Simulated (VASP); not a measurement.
## Driving VASP from ASE on CdSe (Cadmoselite)

Aim: repeat a VASP run on CdSe (Cadmoselite) through ASE, from several structure formats, and find the equilibrium volume by several routes. All runs use LDA. The start is a cell from a database of measured crystal structures.

Program: VASP 6.6.1. Level of theory: LDA; plane waves and PAW (Cd, Se). Results are calculated unless marked as measured.

## 1. Set-up

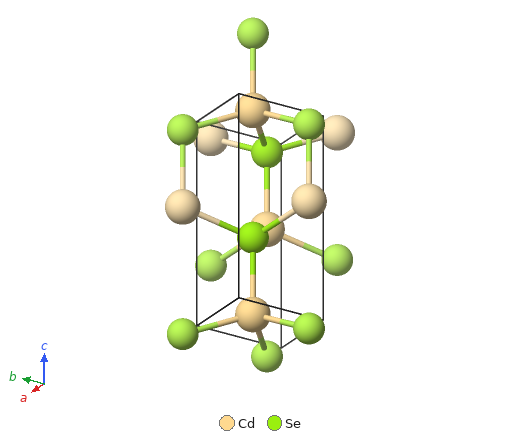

The starting structure, seen from a free direction (cadmium orange, selenium green). Some periodic images of atoms are drawn too.

As a file:

```
Cd Se
1.0
     4.29900    0.00000    0.00000
    -2.14950    3.72304    0.00000
     0.00000    0.00000    7.01000
Cd Se
2 2
Direct
  0.33333 0.66667 0.00000
  0.66667 0.33333 0.50000
  0.33333 0.66667 0.37679
  0.66667 0.33333 0.87679
```

## 2. Reference run

A single point gives energy, forces and stress at these settings. LDA, the lowest rung, knows the local density alone.

Input file INCAR:

```
SYSTEM = CdSe
PREC = Accurate
ENCUT = 400
EDIFF = 1E-06
NELM = 100
ISMEAR = -1
SIGMA = 0.05
LREAL = .FALSE.
ALGO = Normal
GGA = CA
NBANDS = 24
LORBIT = 11
LWAVE = .FALSE.
LCHARG = .FALSE.
KPAR = 4
ISIF = 2
```

Input file POSCAR:

```
CdSe
1.0
    4.2990000000      0.0000000000      0.0000000000
   -2.1495000000      3.7230432109      0.0000000000
    0.0000000000      0.0000000000      7.0100000000
Cd Se
2 2
Direct
    0.3333333333      0.6666666667      0.0000000000
    0.6666666667      0.3333333333      0.5000000000
    0.3333333333      0.6666666667      0.3767900000
    0.6666666667      0.3333333333      0.8767900000
```

Input file KPOINTS:

```
Automatic mesh
0
Gamma
7 7 4
0 0 0
```

PAW data sets: Cd and Se (LDA family, release 64).

Command:

```bash
> mpirun -np 4 vasp_std
```

Output:

```text
[banner, memory and clock lines left out]
running    4 mpi-ranks, on    1 nodes
 distrk:  each k-point on    1 cores,    4 groups
 distr:  one band on    1 cores,    1 groups

 POSCAR found type information on POSCAR CdSe
 POSCAR found :  2 types and       4 ions
 LDA part: xc-table for (Slater(with rela. corr.)+CA(PZ))
 , standard interpolation
 POSCAR, INCAR and KPOINTS ok, starting setup
 FFT: planning ... GRIDC
 FFT: planning ... GRID_SOFT
 FFT: planning ... GRID
 WAVECAR not read
 entering main loop
       N       E                     dE             d eps       ncg     rms          rms(c)
DAV:   1     0.208617530078E+03    0.20862E+03   -0.15026E+04  1152   0.110E+03
DAV:   2    -0.405659692832E+01   -0.21267E+03   -0.20645E+03  1368   0.304E+02
DAV:   3    -0.141791832858E+02   -0.10123E+02   -0.10095E+02  1376   0.683E+01
DAV:   4    -0.142479547103E+02   -0.68771E-01   -0.68754E-01  1344   0.540E+00
DAV:   5    -0.142484859802E+02   -0.53127E-03   -0.53126E-03  1416   0.421E-01    0.890E+00
DAV:   6    -0.135547344615E+02    0.69375E+00   -0.14038E+00  1488   0.121E+01    0.691E+00
DAV:   7    -0.135092657033E+02    0.45469E-01   -0.49237E-01  1352   0.380E+00    0.254E+00
DAV:   8    -0.135011676040E+02    0.80981E-02   -0.63060E-02  1224   0.261E+00    0.347E-01
DAV:   9    -0.135004180679E+02    0.74954E-03   -0.82630E-03  1384   0.112E+00    0.100E-01
DAV:  10    -0.135003076169E+02    0.11045E-03   -0.66449E-04  1336   0.308E-01    0.486E-02
DAV:  11    -0.135003264072E+02   -0.18790E-04   -0.99699E-05  1296   0.748E-02    0.158E-02
DAV:  12    -0.135003207974E+02    0.56098E-05   -0.54942E-05  1384   0.819E-02    0.842E-03
DAV:  13    -0.135003203255E+02    0.47195E-06   -0.57303E-06  1344   0.259E-02
   1 F= -.13500320E+02 E0= -.13500249E+02  d E =-.142887E-03
```

Elapsed: 4.8 s, on 4 MPI ranks of Intel Xeon 6975P-C (Granite Rapids), shared host; peak memory 0.69 GiB.

The logs omit lines about the potential files and the build; timing stands in the text.

OUTCAR, selected parts (step 2):

```text
ion  position               nearest neighbor table
   1  0.333  0.667  0.000-   4 2.63   4 2.63   4 2.63   3 2.64
   2  0.667  0.333  0.500-   3 2.63   3 2.63   3 2.63   4 2.64
   3  0.333  0.667  0.377-   2 2.63   2 2.63   2 2.63   1 2.64
   4  0.667  0.333  0.877-   1 2.63   1 2.63   1 2.63   2 2.64

  LATTYP: Found a hexagonal cell.
 ALAT       =     4.2990000000
 C/A-ratio  =     1.6306117702

 Subroutine GETGRP returns: Found 12 space group operations
 (whereof  6 operations were pure point group operations)

The static configuration has the point symmetry C_3v.
 The point group associated with its full space group is C_6v.

 Found     24 irreducible k-points:

   k-points           NKPTS =     24   k-points in BZ     NKDIM =     24   number of bands    NBANDS=     24

   dimension x,y,z NGX =    28 NGY =   28 NGZ =   48
   dimension x,y,z NGXF=    56 NGYF=   56 NGZF=   96

   ENCUT  =  400.0 eV  29.40 Ry    5.42 a.u.   7.01  7.01 11.43*2*pi/ulx,y,z

   NELECT =      36.0000    total number of electrons

 k-points in reciprocal lattice and weights: Automatic mesh
   0.00000000  0.00000000  0.00000000       0.005
   0.14285714  0.00000000  0.00000000       0.031
   0.28571429  0.00000000  0.00000000       0.031
   0.42857143  0.00000000  0.00000000       0.031
   0.14285714  0.14285714  0.00000000       0.031
   0.28571429  0.14285714  0.00000000       0.061
   0.42857143  0.14285714  0.00000000       0.031
   0.28571429  0.28571429  0.00000000       0.031
   0.00000000  0.00000000  0.25000000       0.010
[...]
0.42857143  0.14285714  0.50000000       0.031
   0.28571429  0.28571429  0.50000000       0.031

 average (electrostatic) potential at core
       1 -40.7128       2 -40.7128       3 -62.6980       4 -62.6980

 E-fermi :   1.0807

 k-point     1 :       0.0000    0.0000    0.0000
  band No.  band energies     occupation
    ...
     14       0.0579      2.00000
     15       0.0579      2.00000
     16       0.7922      1.99377
     17       0.8377      1.98460
     18       0.8377      1.98460
     19       1.2649      0.04902
     20       2.8313      0.00000
     21       6.5506      0.00000
     22       6.5506      0.00000
     23       6.8425      0.00000
    ...

 k-point     2 :       0.1429    0.0000    0.0000
  band No.  band energies     occupation
    ...
     14      -0.8092      2.00000
     15      -0.4221      2.00000
     16      -0.1953      2.00000
     17       0.6385      1.99971
     18       0.6866      1.99924
     19       2.4626      0.00000
     20       3.6491      0.00000
     21       5.9970      0.00000
     22       6.8478      0.00000
     23       6.9927      0.00000
    ...

 k-point     3 :       0.2857    0.0000    0.0000
  band No.  band energies     occupation
    ...
     14      -2.0153      2.00000
     15      -1.6406      2.00000
     16      -0.6803      2.00000
     17       0.1694      2.00000
     18       0.3492      2.00000
     19       3.4637      0.00000
     20       4.1486      0.00000
     21       5.8182      0.00000
     22       6.5094      0.00000
     23       7.2040      0.00000
    ...

  Total       -1.2058503     -1.2058503     -1.2855244      0.0000000     -0.0000000      0.0000000
  in kB      -17.2194965    -17.2194965    -18.3572398      0.0000000     -0.0000000      0.0000000
  external PRESSURE =     -17.5987443 kB  Pullay stress =       0.0000000 kB

  energy-cutoff  :      400.00
  volume of cell :      112.20
      direct lattice vectors                 reciprocal lattice vectors
     4.299000000  0.000000000  0.000000000     0.232612235  0.134298737  0.000000000
    -2.149500000  3.723043211  0.000000000     0.000000000  0.268597473  0.000000000
     0.000000000  0.000000000  7.010000000     0.000000000  0.000000000  0.142653352

 POSITION                                       TOTAL-FORCE (eV/Angst)
 -----------------------------------------------------------------------------------
     -0.00000      2.48203      0.00000         0.000000     -0.000000      0.029759
      2.14950      1.24101      3.50500         0.000000      0.000000      0.029759
     -0.00000      2.48203      2.64130        -0.000000      0.000000     -0.029759
      2.14950      1.24101      6.14630        -0.000000     -0.000000     -0.029759
 -----------------------------------------------------------------------------------
    total drift:                               -0.000000      0.000000     -0.000334

  FREE ENERGIE OF THE ION-ELECTRON SYSTEM (eV)
  ---------------------------------------------------
  free  energy   TOTEN  =       -13.5003203255 eV

  energy  without entropy=      -13.5001774389  energy(sigma->0) =      -13.50024888

 total charge
# of ion       s       p       d       tot
------------------------------------------
    1        0.458   0.320   9.540  10.319
    2        0.458   0.320   9.540  10.319
    3        1.450   2.378   0.023   3.850
    4        1.450   2.378   0.023   3.850
--------------------------------------------------
tot          3.816   5.397  19.126  28.338

[... 3 further parts left out ...]
```

The gap is read on the k-mesh alone, so it is an upper bound where the band edges lie off the mesh.

Numbers from this step:

* SCF cycles: 13
* electrons: 36
* bands: 24
* irreducible k-points: 24
* symmetry operations: 12
* free energy (TOTEN): -13.50 eV
* energy at zero smearing: -13.50 eV
* Fermi energy: 1.081 eV
* pressure: -1.760 GPa
* metallic: no
* valence top at k: 0, 0, 0
* conduction bottom at k: 0, 0, 0
* least direct gap at k: 0, 0, 0
* gap on the k-mesh: 0.4272 eV
* least direct gap on the k-mesh: 0.4272 eV

The pressure is -1.76 GPa and the largest force 0.030 eV/Å, so the cell is not at a minimum at these settings.

## 3. A single point (LDA, through ASE)

The single point through ASE, with the structure read from a POSCAR.

Input file run.py:

```python
import numpy as np
from ase.calculators.vasp import Vasp
from ase.io import read
from ase.dft.bandgap import bandgap

atoms = read('structure.vasp')

calc = Vasp(
    xc='lda',
    pp='LDA',
    prec='Accurate',
    encut=400,
    ediff=1e-06,
    nelm=100,
    ismear=-1,
    sigma=0.05,
    lreal=False,
    algo='Normal',
    nbands=24,
    lorbit=11,
    lwave=False,
    lcharg=False,
    kpar=4,
    isif=2,
    pp_version='64',
    setups={'Cd': '', 'Se': ''},
    kpts=(7, 7, 4),
    gamma=True,
    txt='vasp.out',
)
atoms.calc = calc

print("energy (eV):", round(atoms.get_potential_energy(), 6))
print("Fermi level (eV):", round(calc.get_fermi_level(), 4))
print("forces (eV/A):")
print(np.round(atoms.get_forces(), 4))
print("stress (GPa, Voigt, tension positive):", np.round(atoms.get_stress() * 160.21766, 3))
gap, p1, p2 = bandgap(calc, direct=False)
print("gap on the mesh (eV):", round(gap, 4))
```

Input file structure.vasp:

```
CdSe
1.0
    4.2990000000      0.0000000000      0.0000000000
   -2.1495000000      3.7230432109      0.0000000000
    0.0000000000      0.0000000000      7.0100000000
Cd Se
2 2
Direct
    0.3333333333      0.6666666667      0.0000000000
    0.6666666667      0.3333333333      0.5000000000
    0.3333333333      0.6666666667      0.3767900000
    0.6666666667      0.3333333333      0.8767900000
```

Command:

```bash
> export ASE_VASP_COMMAND="mpirun -np 4 vasp_std"
> python run.py
```

Output:

```text
energy (eV): -13.500249
Fermi level (eV): 1.0807
forces (eV/A):
[[ 0.     -0.      0.0298]
 [ 0.      0.      0.0298]
 [-0.      0.     -0.0298]
 [-0.     -0.     -0.0298]]
stress (GPa, Voigt, tension positive): [ 1.722  1.722  1.836 -0.    -0.    -0.   ]
gap on the mesh (eV): 0.4272
```

The job ended after 5.4 s (4 MPI ranks; peak memory 0.7 GiB; 17 s of CPU time).

ASE turned this into the INCAR:

```
ENCUT = 400.000000
SIGMA = 0.050000
EDIFF = 1.00e-06
ALGO = Normal
PREC = Accurate
ISIF = 2
ISMEAR = -1
KPAR = 4
LORBIT = 11
NBANDS = 24
NELM = 100
LCHARG = .FALSE.
LWAVE = .FALSE.
LREAL = .FALSE.
```

ASE turned this into the KPOINTS:

```
KPOINTS created by Atomic Simulation Environment
0
Gamma
7 7 4
0 0 0
```

VASP's own log, vasp.out:

```text
[... set-up lines as in an earlier step ...]
 entering main loop
       N       E                     dE             d eps       ncg     rms          rms(c)
[... 13 cycles as in an earlier step ...]
   1 F= -.13500320E+02 E0= -.13500249E+02  d E =-.142887E-03
```

OUTCAR, selected parts (step 3):

```text
 Found     24 irreducible k-points:

   NELECT =      36.0000    total number of electrons

 E-fermi :   1.0807

[... 20 parts as in an earlier step ...]

[... 1 further part left out ...]
```

The energy equals that of the run typed by hand within 0.01 meV an atom.

## 4. Total energy, forces and stress (LDA, through ASE)

The single point through ASE, with the structure read from a CIF with its space group.

Edit run.py of step 3 so:

```diff
@@ -5,3 +5,3 @@
 
-atoms = read('structure.vasp')
+atoms = read('CdSe.cif')
```

Input file CdSe.cif:

```cif
data_CdSe
_cell_length_a 4.29900000
_cell_length_b 4.29900000
_cell_length_c 7.01000000
_cell_angle_alpha 90.00000000
_cell_angle_beta 90.00000000
_cell_angle_gamma 120.00000000
_space_group_name_H-M_alt 'P6_3mc'
_space_group_name_Hall 'P 6c -2c'
_space_group_IT_number 186
loop_
_space_group_symop_operation_xyz
'x,y,z'
'x-y,x,z+1/2'
'-y,x-y,z'
'-x,-y,z+1/2'
'-x+y,-x,z'
'y,-x+y,z+1/2'
'y,x,z+1/2'
'x,x-y,z'
'x-y,-y,z+1/2'
'-y,-x,z'
'-x,-x+y,z+1/2'
'-x+y,y,z'
loop_
_atom_site_label
_atom_site_type_symbol
_atom_site_symmetry_multiplicity
_atom_site_Wyckoff_symbol
_atom_site_fract_x
_atom_site_fract_y
_atom_site_fract_z
_atom_site_occupancy
Cd1 Cd 2 b 0.3333333333 0.6666666667 0.0000000000 1
Se1 Se 2 b 0.3333333333 0.6666666667 0.3767900000 1
```

Output:

```text
energy (eV): -13.500249
Fermi level (eV): 1.0807
forces (eV/A):
[[-0.     -0.      0.0298]
 [ 0.      0.      0.0298]
 [ 0.      0.     -0.0298]
 [-0.      0.     -0.0298]]
stress (GPa, Voigt, tension positive): [ 1.722  1.722  1.836 -0.    -0.     0.   ]
gap on the mesh (eV): 0.4272
```

The job ended after 5.4 s (4 MPI ranks; peak memory 0.7 GiB).

The INCAR that ASE wrote:

```
ENCUT = 400.000000
SIGMA = 0.050000
EDIFF = 1.00e-06
ALGO = Normal
PREC = Accurate
ISIF = 2
ISMEAR = -1
KPAR = 4
LORBIT = 11
NBANDS = 24
NELM = 100
LCHARG = .FALSE.
LWAVE = .FALSE.
LREAL = .FALSE.
```

ASE turned this into the KPOINTS:

```
KPOINTS created by Atomic Simulation Environment
0
Gamma
7 7 4
0 0 0
```

VASP's own log, vasp.out:

```text
[... set-up lines as in an earlier step ...]
 entering main loop
       N       E                     dE             d eps       ncg     rms          rms(c)
DAV:   1     0.208617530080E+03    0.20862E+03   -0.15026E+04  1152   0.110E+03
DAV:   2    -0.405659692771E+01   -0.21267E+03   -0.20645E+03  1368   0.304E+02
DAV:   3    -0.141791832850E+02   -0.10123E+02   -0.10095E+02  1376   0.683E+01
DAV:   4    -0.142479547097E+02   -0.68771E-01   -0.68754E-01  1344   0.540E+00
DAV:   5    -0.142484859794E+02   -0.53127E-03   -0.53126E-03  1416   0.421E-01    0.890E+00
DAV:   6    -0.135547344609E+02    0.69375E+00   -0.14038E+00  1488   0.121E+01    0.691E+00
DAV:   7    -0.135092657019E+02    0.45469E-01   -0.49237E-01  1352   0.380E+00    0.254E+00
DAV:   8    -0.135011676024E+02    0.80981E-02   -0.63060E-02  1224   0.261E+00    0.347E-01
DAV:   9    -0.135004180662E+02    0.74954E-03   -0.82630E-03  1384   0.112E+00    0.100E-01
DAV:  10    -0.135003076153E+02    0.11045E-03   -0.66449E-04  1336   0.308E-01    0.486E-02
DAV:  11    -0.135003264057E+02   -0.18790E-04   -0.99699E-05  1296   0.748E-02    0.158E-02
DAV:  12    -0.135003207958E+02    0.56099E-05   -0.54942E-05  1384   0.819E-02    0.842E-03
DAV:  13    -0.135003203240E+02    0.47184E-06   -0.57303E-06  1344   0.259E-02
   1 F= -.13500320E+02 E0= -.13500249E+02  d E =-.142887E-03
```

Parts of OUTCAR (step 4):

```text
 Found     24 irreducible k-points:

   NELECT =      36.0000    total number of electrons

 E-fermi :   1.0807

 k-point     3 :       0.2857   -0.0000    0.0000
  band No.  band energies     occupation
    ...
     14      -2.0153      2.00000
     15      -1.6406      2.00000
     16      -0.6803      2.00000
     17       0.1694      2.00000
     18       0.3492      2.00000
     19       3.4637      0.00000
     20       4.1486      0.00000
     21       5.8182      0.00000
     22       6.5094      0.00000
     23       7.2040      0.00000
    ...

 k-point     4 :       0.4286   -0.0000    0.0000
  band No.  band energies     occupation
    ...
     14      -2.7769      2.00000
     15      -1.9363      2.00000
     16      -1.0190      2.00000
     17      -0.4135      2.00000
     18       0.0906      2.00000
     19       3.8551      0.00000
     20       4.0077      0.00000
     21       5.5110      0.00000
     22       6.7266      0.00000
     23       7.1994      0.00000
    ...

  Total       -1.2058503     -1.2058503     -1.2855245     -0.0000000      0.0000000      0.0000000
  in kB      -17.2194962    -17.2194962    -18.3572402     -0.0000000      0.0000000      0.0000000
  external PRESSURE =     -17.5987442 kB  Pullay stress =       0.0000000 kB

 POSITION                                       TOTAL-FORCE (eV/Angst)
 -----------------------------------------------------------------------------------
     -0.00000      2.48203      0.00000        -0.000000     -0.000000      0.029759
      2.14950      1.24101      3.50500         0.000000      0.000000      0.029759
     -0.00000      2.48203      2.64130         0.000000      0.000000     -0.029759
      2.14950      1.24101      6.14630        -0.000000      0.000000     -0.029759
 -----------------------------------------------------------------------------------
    total drift:                                0.000000      0.000000     -0.000334

  FREE ENERGIE OF THE ION-ELECTRON SYSTEM (eV)
  ---------------------------------------------------
  free  energy   TOTEN  =       -13.5003203240 eV

  energy  without entropy=      -13.5001774374  energy(sigma->0) =      -13.50024888

[... 14 parts as in an earlier step ...]

[... 1 further part left out ...]
```

The energy equals that of the run typed by hand within 0.01 meV an atom.

(Part 1 of 3 ends here.)

[Lines on the potential files, build, host, timing and source positions are cut from VASP's logs without a mark.]

[Logs are printed without paths, hosts, clocks, repeated set-up lines and the standing remarks that a program may print on its own settings, such as how far it seeks lower states.]

[Hosts, paths, dates, database ids (printed as entryN), source tags and the programs' standing remarks are cut or masked in the printed files.]

[A measured line is paired with the nearest computed mode of its activity, which favours agreement.]

[In band tables of VASP the shares of atoms and orbitals are scaled to a sum of 1 inside the atoms' spheres.]
